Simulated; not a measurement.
EuAl4Si2Rh (amorphous cell)

```
CELL_PARAMETERS angstrom
6.66014 0.00000 0.00000
0.00000 6.66014 0.00000
0.00000 0.00000 6.66014
ATOMIC_POSITIONS crystal
Al 0.31356 0.47721 0.54928
Al 0.65824 0.69259 0.64325
Al 0.91465 0.47575 0.38275
Al 0.54761 0.67726 0.22761
Al 0.33679 0.81048 0.89242
Al 0.46715 0.13626 0.68193
Al 0.01290 0.85827 0.63531
Al 0.85147 0.49827 0.96089
Eu 0.15847 0.20028 0.08992
Eu 0.62238 0.15438 0.22491
Rh 0.35592 0.82935 0.50717
Rh 0.13838 0.17936 0.49338
Si 0.87288 0.88024 0.98822
Si 0.84565 0.21709 0.67743
Si 0.46282 0.45396 0.91123
Si 0.11792 0.77950 0.26812
```

Not relaxed (largest force 1.6 eV/Å); no Hubbard U on the f states and no spin–orbit coupling; spin-polarised.

Computed with an electronic-structure code, DFT PBEsol, scalar-relativistic, plane waves, PAW.

Q: What will maps of the valence pseudo-density, electron localisation function and spin density show?

A: Si–Rh (2.27 Å): ρ is about 0.69 e/Å³ halfway; the ELF peaks at about 0.70 in the valence shell of Si, 0.8 Å from its nucleus, and is about 0.45 at the midpoint.
Al–Rh (2.33 Å): ρ is about 0.57 e/Å³ halfway; the ELF is about 0.45 at the midpoint.
Al–Si (2.52 Å): ρ is about 0.35 e/Å³ halfway; the ELF peaks at about 0.80 in the valence shell of Si, 1.1 Å from its nucleus, and is about 0.80 at the midpoint.
The largest spin moments sit on Eu: +6.6 μB (×2) in one cell of 16 atoms: parallel main moments (a ferromagnetic arrangement) in this solution. The cell of the calculation (16 atoms) carries 13.9 μB of net spin moment.
Bader's partition of the density gives Al +0.72 to +1.58, Eu +0.99 to +1.09, Rh −3.51 to −2.38 and Si −2.11 to −0.46 e.

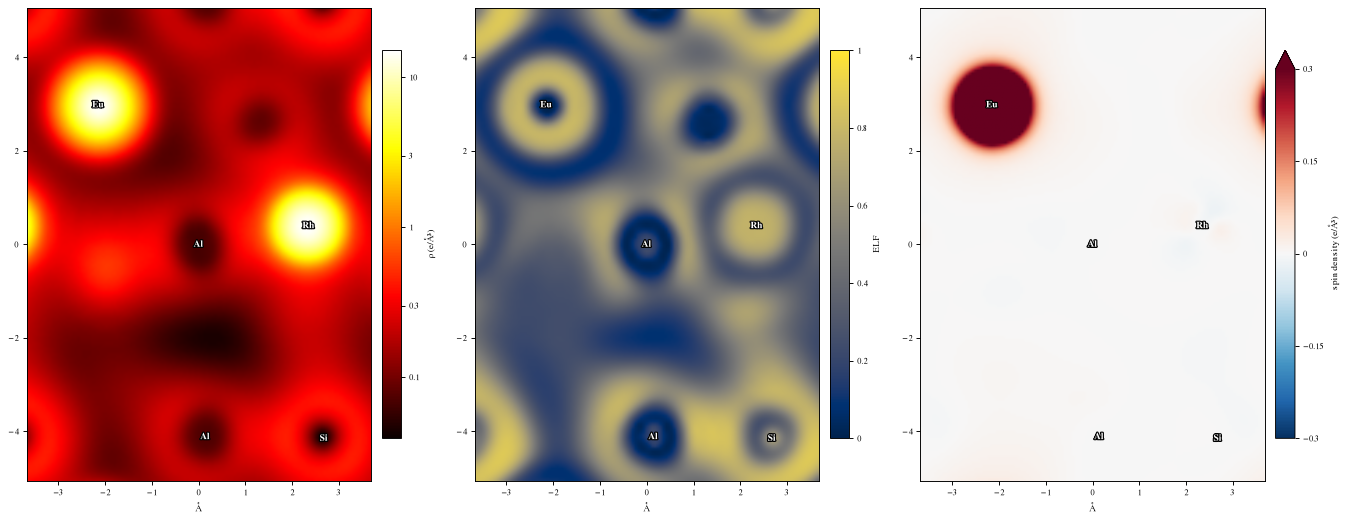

Computed valence pseudo-density, electron localisation function and spin density on the (101) plane of the calculation cell, in this order. Atoms just off the plane (Al, 0.4 Å away) can leave unmarked features too.

The density is the valence pseudo-density of a PAW calculation; it isn't the true density close to the nuclei.

The PBEsol single point behind this (16 atoms in its input) took 45 s on 8 threads of Arm Neoverse V1, with a peak memory of 1.8 GiB. Command: `dft run input.yaml --threads 8 --pin off --max-ram 14336MiB --backend cpu --events-out ev --progress --plain --runs-dir out`. The host was shared, so the time is rough. The program was a development build.
